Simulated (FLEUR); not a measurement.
# KCrF3: moments or none

Aim: find out whether KCrF3 carries moments when they start parallel, and what they gain.

Program: FLEUR MaX-R8.1. Level of theory: PBE with U = 4.4 eV, J = 0.9 eV on Cr d; all-electron FLAPW, Dirac cores, scalar-relativistic bands. Results are calculated unless marked as measured.

## Step 1: Starting point

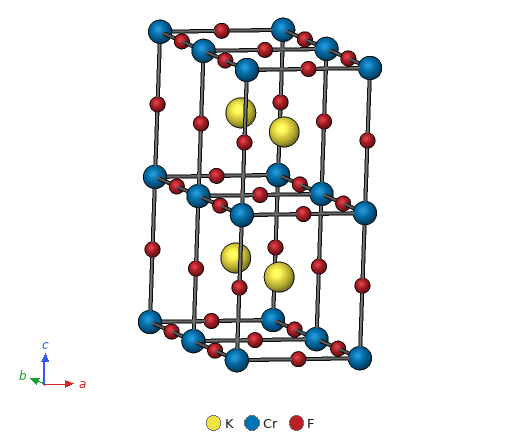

Start, viewed slightly off an axis; potassium yellow, chromium blue, fluorine red. 1×2×2 cells are drawn. Some periodic images of atoms are drawn too.

As a file:

```
K Cr F
1.0
     4.09361    0.00000    0.00000
     0.00000    4.09361    0.00000
     0.00000    0.00000    4.60064
K Cr F
1 1 3
Cartesian
  2.0468 2.0468 2.3003
  0.0000 0.0000 0.0000
  0.0000 0.0000 2.3003
  0.0000 2.0468 0.0000
  2.0468 0.0000 0.0000
```

The cell comes from a database of computed structures and need not be the stable phase.

## Step 2: Order 1, typed as ferro +

The parallel start comes first: it shows whether parallel moments hold. The U counters the self-interaction that shrinks the moments of a localised shell.

inpgen writes inp.xml from crystal.txt; cutoffs, mixing, functional, smearing and local orbitals are then set in the file. The k list default-1 (kpts.xml, not shown) is a Γ-centred 6×6×6 mesh; where the ranks do not divide the number of points, some are split in two of half the weight.

The input, inp.xml:

```
<?xml version="1.0" encoding="UTF-8" standalone="no"?>
<fleurInput fleurInputVersion="0.39">
   <comment>
      KCrF3
   </comment>
   <calculationSetup>
      <cutoffs Kmax="4.4" Gmax="13.2" GmaxXC="13.2" numbands="0"/>
      <scfLoop itmax="130" minDistance="0.0001" maxIterBroyd="15" imix="Anderson" alpha="0.05" precondParam="0.0" spinf="2.0" sdNocoIR="T"/>
      <coreElectrons ctail="T" frcor="F" kcrel="0" coretail_lmax="0"/>
      <xcFunctional name="pbe" relativisticCorrections="F"/>
      <magnetism jspins="2"/>
      <soc l_soc="F" theta="0.0" phi="0.0" spav="F"/>
      <expertModes spex="0" secvar="F"/>
      <geometryOptimization l_f="F" forcealpha="1.0" forcemix="BFGS" epsdisp="0.00001" epsforce="0.00001"/>
      <ldaU l_linMix="F" mixParam="0.05" spinf="1.0"/>
   </calculationSetup>
   <cell>
      <bzIntegration valenceElectrons="44.0" mode="hist" fermiSmearingEnergy="0.00183747">
         <kPointListSelection listName="default-1"/>
         <xi:include xmlns:xi="http://www.w3.org/2001/XInclude" href="kpts.xml"> </xi:include>
      </bzIntegration>
      <xi:include xmlns:xi="http://www.w3.org/2001/XInclude" href="sym.xml"> </xi:include>
      <bulkLattice scale="1.0">
         <bravaisMatrix>
            <row-1>    7.7358017609238052     0.0000000000000000     0.0000000000000000</row-1>
            <row-2>    0.0000000000000000     7.7358017609238052     0.0000000000000000</row-2>
            <row-3>    0.0000000000000000     0.0000000000000000     8.6939439287013691</row-3>
         </bravaisMatrix>
      </bulkLattice>
   </cell>
   <atomSpecies>
      <species name="Potassium (K)" element="K" atomicNumber="19">
         <mtSphere radius="2.8" gridPoints="925" logIncrement="0.013"/>
         <atomicCutoffs lmax="10" lnonsphr="8"/>
         <electronConfig flipSpins="F">
            <coreConfig>(1s1/2) (2s1/2) (2p1/2) (2p3/2)</coreConfig>
            <valenceConfig>(3s1/2) (3p1/2) (3p3/2) (4s1/2)</valenceConfig>
            <stateOccupation state="(4s1/2)" spinUp="0.500000" spinDown="0.500000"/>
         </electronConfig>
         <energyParameters s="4" p="4" d="3" f="4"/>
         <lo type="SCLO" l="0" n="3" eDeriv="0"/>
         <lo type="SCLO" l="1" n="3" eDeriv="0"/>
      </species>
      <species name="Chromium (3.000" element="Cr" atomicNumber="24">
         <mtSphere radius="2.41" gridPoints="797" logIncrement="0.015"/>
         <atomicCutoffs lmax="10" lnonsphr="8"/>
         <electronConfig flipSpins="F">
            <coreConfig>(1s1/2) (2s1/2) (2p1/2) (2p3/2)</coreConfig>
            <valenceConfig>(3s1/2) (3p1/2) (3p3/2) (4s1/2) (3d3/2) (3d5/2)</valenceConfig>
            <stateOccupation state="(4s1/2)" spinUp="0.5" spinDown="0.5"/>
            <stateOccupation state="(3d3/2)" spinUp="1.0" spinDown="1.0"/>
            <stateOccupation state="(3d5/2)" spinUp="3.0" spinDown="0.0"/>
         </electronConfig>
         <energyParameters s="4" p="4" d="3" f="4"/>
         <ldaU l="2" U="4.4" J="0.9" l_amf="F"/>
         <lo type="SCLO" l="0" n="3" eDeriv="0"/>
         <lo type="SCLO" l="1" n="3" eDeriv="0"/>
      </species>
      <species name="Fluorine (F)" element="F" atomicNumber="9">
         <mtSphere radius="1.36" gridPoints="451" logIncrement="0.024"/>
         <atomicCutoffs lmax="6" lnonsphr="4"/>
         <electronConfig flipSpins="F">
            <coreConfig>(1s1/2)</coreConfig>
            <valenceConfig>(2s1/2) (2p1/2) (2p3/2)</valenceConfig>
            <stateOccupation state="(2p1/2)" spinUp="0.833333" spinDown="0.833333"/>
            <stateOccupation state="(2p3/2)" spinUp="1.666667" spinDown="1.666667"/>
         </electronConfig>
         <energyParameters s="2" p="2" d="3" f="4"/>
      </species>
   </atomSpecies>
   <atomGroups>
      <atomGroup species="Potassium (K)">
         <relPos label="                   1">1.000/2.000 1.000/2.000 1.000/2.000</relPos>
         <force calculate="T" relaxXYZ="TTT"/>
      </atomGroup>
      <atomGroup species="Chromium (3.000">
         <relPos label="                   2">.0000000000 .0000000000 .0000000000</relPos>
         <force calculate="T" relaxXYZ="TTT"/>
      </atomGroup>
      <atomGroup species="Fluorine (F)">
         <relPos label="                   3">.0000000000 .0000000000 1.000/2.000</relPos>
         <force calculate="T" relaxXYZ="TTT"/>
      </atomGroup>
      <atomGroup species="Fluorine (F)">
         <relPos label="                   4">.0000000000 1.000/2.000 .0000000000</relPos>
         <relPos label="                   5">1.000/2.000 .0000000000 .0000000000</relPos>
         <force calculate="T" relaxXYZ="TTT"/>
      </atomGroup>
   </atomGroups>
   <output dos="F" band="F" slice="F">
      <bandDOS minEnergy="-.5*Htr" maxEnergy="0.5*Htr" sigma="0.015" storeEVData="T"/>
      <plotting iplot="0" polar="F">
         <plot TwoD="T" vec1="  1.0  0.0  0.0" vec2="  0.0  1.0  0.0" vec3="  0.0  0.0  1.0" zero="  0.0  0.0  0.0" file="plot"/>
      </plotting>
      <moessbauerParams electricFieldGradient="F" isomerShift="F" coreHyperfine="F" valenceHyperfine="F"/>
   </output>
</fleurInput>
```

The input, crystal.txt:

```
KCrF3
&input film=F cartesian=F /
4.09361000000  0.00000000000  0.00000000000
0.00000000000  4.09361000000  0.00000000000
0.00000000000  0.00000000000  4.60063700000
1.8897261246
1.0 1.0 1.0

5
19 0.50000000000  0.50000000000  0.50000000000
24 0.00000000000  0.00000000000  0.00000000000 : 3.000
9 0.00000000000  0.00000000000  0.50000000000
9 0.00000000000  0.50000000000  0.00000000000
9 0.50000000000  0.00000000000  0.00000000000

&kpt div1=6 div2=6 div3=6 gamma=T /
```

The run is started by

```sh
> OMP_NUM_THREADS=1 inpgen -f crystal.txt > inpgen.log  # inp.xml is then edited as shown
> OMP_NUM_THREADS=1 mpirun -n 4 fleur_MPI > fleur.log
```

The program printed:

```text
Welcome to FLEUR        (www.flapw.de)
      MaX-Release 8.1          (www.max-centre.eu)

 ========== k-point set info ==========
 Selected k-point list: default-1
 k-point list type: mesh
 6 x 6 x 6
 Number of k points: 40

 ------------Calculation Setup---------------------------
 Number of MPI-tasks      :            4
 Number of PE/node        :            4
 Number of OMP-threads    :            1
 k-points in parallel     :            4
 pe's per k-point         :            1
 No of k-point loops      :           10
 Eigenvalue solver        :       lapack
 Number of basis functions:          796
 Approximate size of matrices (H+S) per k-point:         0.009 GB
 --------------------------------------------------------
 no density matrix found ... skipping LDA+U
 Reset of history
 Iteration:     1   Distance:      17.95595004 me/bohr^3
 Iteration:     2   Distance:      15.97613559 me/bohr^3
 Iteration:     3   Distance:      13.68938024 me/bohr^3
 Iteration:     4   Distance:      12.86558109 me/bohr^3
 Iteration:     5   Distance:       6.89331975 me/bohr^3
 Iteration:     6   Distance:       4.56013415 me/bohr^3
 Iteration:     7   Distance:       4.36295119 me/bohr^3
 Iteration:     8   Distance:       1.17216672 me/bohr^3
 Iteration:     9   Distance:       1.28578500 me/bohr^3
 Iteration:    10   Distance:       0.57018161 me/bohr^3
 Iteration:    11   Distance:       0.32409618 me/bohr^3
 Iteration:    12   Distance:       0.18369364 me/bohr^3
 Iteration:    13   Distance:       0.15577230 me/bohr^3
 Iteration:    14   Distance:       0.06842911 me/bohr^3
 Iteration:    15   Distance:       0.01655907 me/bohr^3
 Iteration:    16   Distance:       0.01194356 me/bohr^3
 Iteration:    17   Distance:       0.01123069 me/bohr^3
 Iteration:    18   Distance:       0.00752165 me/bohr^3
 Iteration:    19   Distance:       0.00266504 me/bohr^3
 Iteration:    20   Distance:       0.00120291 me/bohr^3
 Iteration:    21   Distance:       0.00099833 me/bohr^3
 Iteration:    22   Distance:       0.00023582 me/bohr^3
 Iteration:    23   Distance:       0.00013151 me/bohr^3
 Iteration:    24   Distance:       0.00003661 me/bohr^3

 ********************************************************************
 Run finished successfully
 Stop message:
   all done
 ********************************************************************

--- out.xml (last complete iteration) ---
<iteration numberForCurrentRun="   24" overallNumber="   24">
         [... left out ...]
         <bandgap value="0.9010402572" units="eV"/>
         <sumValenceSingleParticleEnergies value="-18.4363288938" units="Htr"/>
         <FermiEnergy value="0.2606677949" units="Htr"/>
         <valenceDensity>
            <mtCharges spin="1">
               <mtCharge atomType="1" total="3.9578380" s="1.0026792" p="2.9250786" d="0.0235584" f="0.0046843"/>
               <mtCharge atomType="2" total="8.1506885" s="1.0972369" p="3.1116882" d="3.8871390" f="0.0365308"/>
               <mtCharge atomType="3" total="2.7665255" s="0.7930112" p="1.9725160" d="0.0008879" f="0.0000924"/>
               <mtCharge atomType="4" total="2.7684943" s="0.7876382" p="1.9790117" d="0.0015545" f="0.0002419"/>
            </mtCharges>
            <mtCharges spin="2">
               <mtCharge atomType="1" total="3.9565626" s="1.0028219" p="2.9246385" d="0.0229436" f="0.0044668"/>
               <mtCharge atomType="2" total="4.4316657" s="1.0752375" p="3.0954252" d="0.2058159" f="0.0360927"/>
               <mtCharge atomType="3" total="2.7296170" s="0.7871542" p="1.9423227" d="0.0001150" f="0.0000178"/>
               <mtCharge atomType="4" total="2.7518769" s="0.7868191" p="1.9647074" d="0.0002592" f="0.0000768"/>
            </mtCharges>
            <spinDependentCharge spin="1" total="24.0000000" interstitial="3.5879594" mtSpheres="20.4120406"/>
            <spinDependentCharge spin="2" total="20.0000000" interstitial="3.3784008" mtSpheres="16.6215992"/>
            <totalCharge value="44.0000000000"/>
         </valenceDensity>
         [... left out ...]
         <allElectronCharges>
            <spinDependentCharge spin="1" total="37.0000000" interstitial="3.5879591" mtSpheres="33.4120409"/>
            <spinDependentCharge spin="2" total="33.0000000" interstitial="3.3784006" mtSpheres="29.6215994"/>
            <totalCharge value="69.9999999954"/>
         </allElectronCharges>
         <magneticMomentsInMTSpheres units="muBohr">
            <globalMagMoment atomType="1" vec="0.00000   0.00000   0.00128"/>
            <localMagMoment atomType="1" vec="0.00000   0.00000   0.00128"/>
            <globalMagMoment atomType="2" vec="0.00000   0.00000   3.71902"/>
            <localMagMoment atomType="2" vec="0.00000   0.00000   3.71902"/>
            <globalMagMoment atomType="3" vec="0.00000   0.00000   0.03691"/>
            <localMagMoment atomType="3" vec="0.00000   0.00000   0.03691"/>
            <globalMagMoment atomType="4" vec="0.00000   0.00000   0.01662"/>
            <localMagMoment atomType="4" vec="0.00000   0.00000   0.01662"/>
         </magneticMomentsInMTSpheres>
         <moessbauerParams unitsHFF="kG" unitsIS="e/bohr^3" unitsEFG="Htr/bohr^2">
         </moessbauerParams>
         <totalEnergy value="    -1952.7945414347" units="Htr">
            <sumOfEigenvalues value="    -1105.1892214837">
               <coreElectrons value="-1086.7528925899"/>
               <valenceElectrons value="-18.4363288938"/>
            </sumOfEigenvalues>
            <densityCoulombPotentialIntegral value="-2926.4252710483"/>
            <densityEffectivePotentialIntegral value="-3073.3432906161"/>
            <chargeDenXCDenIntegral value="-113.6019131841"/>
            <FockExchangeEnergyValence value="0.0000000000"/>
            <FockExchangeEnergyCore value="0.0000000000"/>
            <atomTypeDependentContributions atomType="1">
               <electronNucleiInteractionDifferentMTs value="714.4564799790"/>
               <MadelungTerm value="-6.2870309843"/>
            </atomTypeDependentContributions>
            <atomTypeDependentContributions atomType="2">
               <electronNucleiInteractionDifferentMTs value="1249.4304390915"/>
               <MadelungTerm value="-9.4264450242"/>
            </atomTypeDependentContributions>
            <atomTypeDependentContributions atomType="3">
               <electronNucleiInteractionDifferentMTs value="115.9257558023"/>
               <MadelungTerm value="-5.7956433497"/>
            </atomTypeDependentContributions>
            <atomTypeDependentContributions atomType="4">
               <electronNucleiInteractionDifferentMTs value="232.1085788925"/>
               <MadelungTerm value="-10.9348698630"/>
            </atomTypeDependentContributions>
            <dftUCorrection value="-0.2311811279"/>
            <tkbTimesEntropy value="0.0000000000"/>
            <freeEnergy value="-1952.7945414347"/>
            <extrapolationTo0K value="-1952.7945414347"/>
         </totalEnergy>
         <ldaUDensityMatrix>
            <densityMatrixFor spin="1" atomType="2" uIndex="1" l="2" U="4.40000000" J="0.90000000">
               (+0.53804,+0.00000) (+0.00000,+0.00000) (+0.00000,+0.00000) (+0.00000,+0.00000) (-0.40687,+0.00000)
               (+0.00000,+0.00000) (+0.92968,+0.00000) (+0.00000,+0.00000) (+0.00000,+0.00000) (+0.00000,+0.00000)
               (+0.00000,+0.00000) (+0.00000,+0.00000) (+0.95170,+0.00000) (+0.00000,+0.00000) (+0.00000,+0.00000)
               (+0.00000,+0.00000) (+0.00000,+0.00000) (+0.00000,+0.00000) (+0.92968,+0.00000) (+0.00000,+0.00000)
               (-0.40687,+0.00000) (+0.00000,+0.00000) (+0.00000,+0.00000) (+0.00000,+0.00000) (+0.53804,+0.00000)
            </densityMatrixFor>
            <densityMatrixFor spin="2" atomType="2" uIndex="1" l="2" U="4.40000000" J="0.90000000">
               (+0.06363,+0.00000) (+0.00000,+0.00000) (+0.00000,+0.00000) (+0.00000,+0.00000) (+0.04146,+0.00000)
               (+0.00000,+0.00000) (+0.01433,+0.00000) (+0.00000,+0.00000) (+0.00000,+0.00000) (+0.00000,+0.00000)
               (+0.00000,+0.00000) (+0.00000,+0.00000) (+0.04990,+0.00000) (+0.00000,+0.00000) (+0.00000,+0.00000)
               (+0.00000,+0.00000) (+0.00000,+0.00000) (+0.00000,+0.00000) (+0.01433,+0.00000) (+0.00000,+0.00000)
               (+0.04146,+0.00000) (+0.00000,+0.00000) (+0.00000,+0.00000) (+0.00000,+0.00000) (+0.06363,+0.00000)
            </densityMatrixFor>
         </ldaUDensityMatrix>
         <ldaUDensityMatrixConvergence>
            <distance spin="1" distance="0.000000"/>
            <distance spin="2" distance="0.000001"/>
         </ldaUDensityMatrixConvergence>
         <densityConvergence units="me/bohr^3">
            <chargeDensity spin="1" distance="0.0000224924"/>
            <chargeDensity spin="2" distance="0.0000188838"/>
            <overallChargeDensity distance="0.0000366115"/>
            <spinDensity distance="0.0000196114"/>
         </densityConvergence>
      </iteration>
```

Elapsed: 2.7 min, on 4 MPI ranks of Arm Neoverse V2, shared host; peak memory 0.39 GiB.

Spin moment in the muffin-tin sphere by atom:

```
atom  spin moment in the muffin-tin sphere (μB)
  K1                                       0.00
 Cr2                                       3.72
  F3                                       0.04
  F4                                       0.02
  F5                                       0.02
```

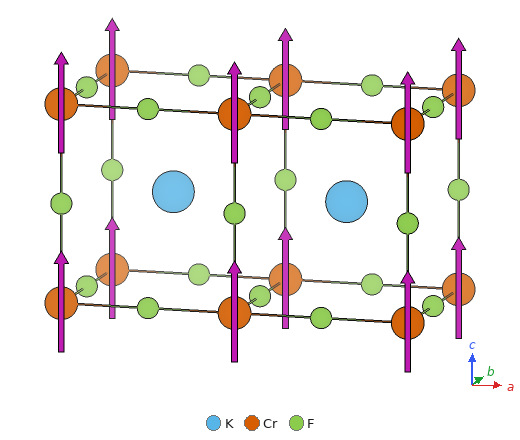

Spin moment in the muffin-tin sphere as arrows, the longest 3.72 μB. Up and down stand for the sign. Arrows give size and sign along the axis of quantisation, drawn up and down the page. 2×1×1 cells are drawn. Some periodic images of atoms are drawn too.

Numbers from this step:

```yaml
free_energy: -53138.2465 eV
program_s_band_gap_on_this_mesh_in_a_metal_only_a_level_spacing: 0.9010 eV
magnetization: 4 μB
final_state: ferromagnetic
```

After 24 cycles the largest moment stands at 3.72 μB.

(Continued in part 2 of 3.)

[Logs and program files are shortened in this print: banners, set-up blocks, solver, clock and traceback lines can be left out without a mark of their own.]

[Logs are printed without paths, hosts, clocks, repeated set-up lines and the standing remarks that a program may print on its own settings, such as how far it seeks lower states.]

[Hosts, paths, dates, database ids (printed as entryN), source tags and the programs' standing remarks are cut or masked in the printed files.]

[Where a cell is said to come from a database of computed structures, the database is the Materials Project.]
